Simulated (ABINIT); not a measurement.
# Electron bands of KI

KI, cubic, space group Fm3̄m (No. 225), with a = 7.066 Å. These bands were taken from a PBE calculation by ABINIT (a plane-wave cutoff of 898 eV). Dots are the computed points. Zero is the top of the valence band.

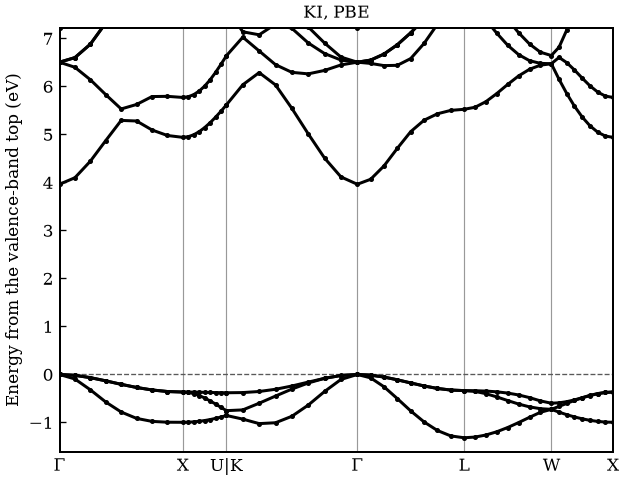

**Where on the path does the valence band peak?** At Γ.

**Where does the lowest empty state lie?** At Γ.

**Is the gap on this path direct, and how large is it?** Direct, 3.96 eV.

PBE as a rule gives too small a gap, so the measured one is probably larger. The run leaves out spin–orbit coupling, which for I splits and shifts bands noticeably.

Wall times in the study that this comes from, which may hold more runs than are used here (ABINIT, PBE, KI, 2 atoms, cutoff 33 Ha), all on 4 MPI ranks of Arm Neoverse V2, shared host:

| run | k-mesh | wall time |
| --- | --- | --- |
| SCF | 6×6×6 | 10 s |
| bands | – | 20 s |

Each time is that of one step. Some steps read the files of earlier runs, which need not all be listed here.
